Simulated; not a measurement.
# In₂Pt: vibrational heat capacity

Damiaoite (In₂Pt) in the cubic space group Fm3̄m, with a = 6.313 Å. The phonons behind the curve were computed with LDA by linear response on a 3 × 3 × 3 mesh of wavevectors, at the computed lattice constants.

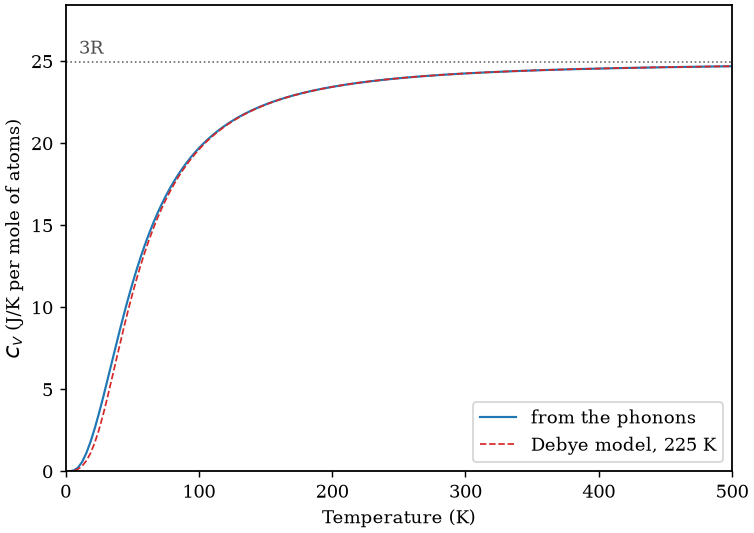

At 300 K the heat capacity is 24.3 J/K per mole of atoms, 97 % of the classical 3R = 24.9. Half of 3R is reached at 54 K and 90 % at 153 K. The highest phonon frequency is 174 cm⁻¹, which corresponds to 250 K: far below that temperature the stiffest modes are hardly excited. The dashed line is a Debye model with 225 K, taken from the second moment of the spectrum. It departs most near 31 K, where it is 1.1 J/K lower than the sum over the computed modes. The calculation is harmonic and at constant volume, so a measured heat capacity at constant pressure lies somewhat higher at high temperature.

The run (DFPT phonons, LDA, In2Pt, 3 atoms, k-mesh 12×12×12, cutoff 420 eV, q-mesh 3×3×3) took 7.3 min on 2 threads of Intel Xeon Platinum 8488C (Sapphire Rapids), shared host.
